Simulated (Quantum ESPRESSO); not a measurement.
Consider CsFeO2 (Fd-3m).

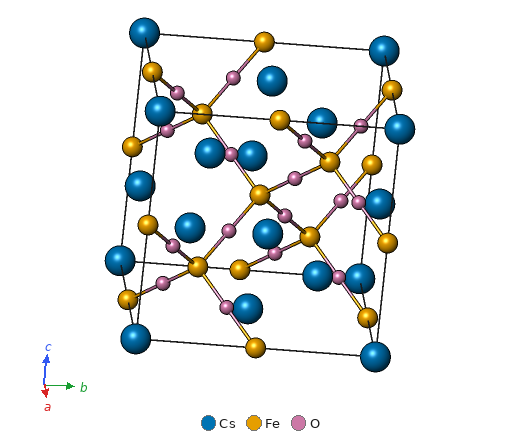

The structure (caesium blue, iron orange, oxygen pink). Some periodic images of atoms are drawn too.

```xyz
8
Lattice="0.0000 4.3006 4.3006 4.3006 0.0000 4.3006 4.3006 4.3006 0.0000" Properties=species:S:1:pos:R:3 pbc="T T T"
Cs    4.3006    4.3006    4.3006
Cs    6.4509    6.4509    6.4509
Fe    0.0000    0.0000    0.0000
Fe    2.1503    2.1503    2.1503
O     1.0752    1.0752    1.0752
O     3.2255    3.2255    1.0752
O     3.2255    1.0752    3.2255
O     1.0752    3.2255    3.2255
```

Absorber: atom 3, with 4 O at 1.86 Å (tetrahedral, site symmetry -43m). Method: Quantum ESPRESSO XSpectra, LDA + U (Fe 5.3 eV), full core hole (charged cell), 8-atom cell with 6.1 Å between holes, 4×4×4 k points, dipole transitions, Lorentzian half width 0.62 eV up to 4 eV, rising linearly to 1.75 eV at 25 eV (not a setting of the program: the run's 0.4 eV curve was folded afterwards with a further Lorentzian).

Q: Where do the maxima of the Fe K edge fall?

Main maxima up to 30 eV above the zero (height): 1.1 eV (0.35), 15.4 eV (2.20), 19.1 eV (1.66) and 28.6 eV (2.02). A K edge sees empty p states. The first eV above the zero hold little dipole weight, as the lowest empty bands are of d character; the main edge, of 4p character, rises through 0.6 near 9 eV above the zero. The total-energy difference plus the lowest empty eigenvalue puts the zero at 7122.05 eV. One term is added: -26.72 eV, since the hole is spin-paired here and a spin-polarised one costs that much less in the free atom (computed apart). The photon energy is then 7095.33 eV. The tabulated edge of the element is 7112 eV. The functional and the charged cell's background leave an error in such absolute values: in the free atom LDA prices this hole 16.1 eV below PBE (computed apart), and PBE is itself good to a few eV.

The Fe K spectrum (energy from the lowest empty level; intensity scaled to a mean of 1 over the first 20 eV; folded afterwards to Lorentzian half width 0.62 eV up to 4 eV, rising linearly to 1.75 eV at 25 eV; the points at xe0, where the cut of filled states can leave a spike, are interpolated):

```csv
E (eV),intensity
-2.0,0.07
-0.5,0.12
1.0,0.34
2.5,0.26
4.0,0.20
5.5,0.27
7.0,0.39
8.5,0.61
10.0,0.92
11.5,1.19
13.0,1.43
14.5,2.09
16.0,2.11
17.5,1.63
19.0,1.66
20.5,1.57
22.0,1.43
23.5,1.51
25.0,1.67
26.5,1.87
28.0,2.00
29.5,1.98
31.0,1.88
```

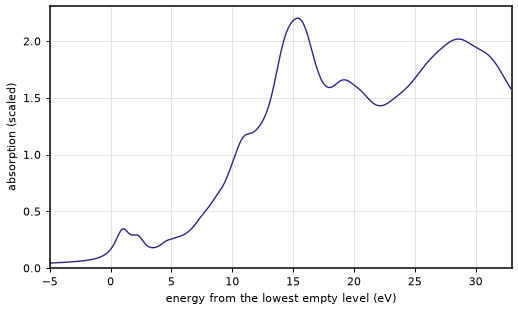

The Fe K edge.

Quadrupole 1s→3d transitions, which feed the pre-edge, are not in the dipole spectrum. The spins start antiferromagnetically in a simple order, which needn't be the measured one; gap and edge can depend on it. The holes are only 6.1 Å apart, so the shape is probably not converged with cell size; no larger cell was run here. Lifetime broadening is put in by hand, and intensities beyond about 20 eV depend on it and on the partial waves. The structure is a computed Materials Project entry and may be a hypothetical form.

Wall times of the underlying runs (CsFeO2, 8 atoms, cutoff 52 Ry), all on 4 MPI ranks of Arm Neoverse V1, shared host:

| program | run | level | k-mesh | core hole | wall time |
| --- | --- | --- | --- | --- | --- |
| Quantum ESPRESSO's pw.x | SCF | LDA+U, spin-polarised | 6×6×6 | – | 4 min |
| Quantum ESPRESSO's pw.x | SCF | LDA+U, spin-polarised | 4×4×4 | FCH | 3.5 min |
| Quantum ESPRESSO's xspectra.x | absorption spectrum | LDA+U | 4×4×4 | FCH | 2.6 min |

Each time is that of one step. Some steps read the files of earlier runs, which need not all be listed here.

[Banner, clock and machine lines of the logs are left out without a mark of their own.]

[Logs are printed without paths, hosts, clocks, repeated set-up lines and the standing remarks that a program may print on its own settings, such as how far it seeks lower states.]

[Hosts, paths, dates, database ids (printed as entryN), source tags and the programs' standing remarks are cut or masked in the printed files.]

[Lists of maxima count a maximum above −3 eV only where it reaches 4 % of the highest in the window and stands out from its surroundings by 2 % of it (1.5 % where it reaches 55 %); shoulders and weaker maxima are passed over, and of the rest the first, up to two pre-edge ones and the few strongest are named.]

[This study's Quantum ESPRESSO runs used version 7.5.]
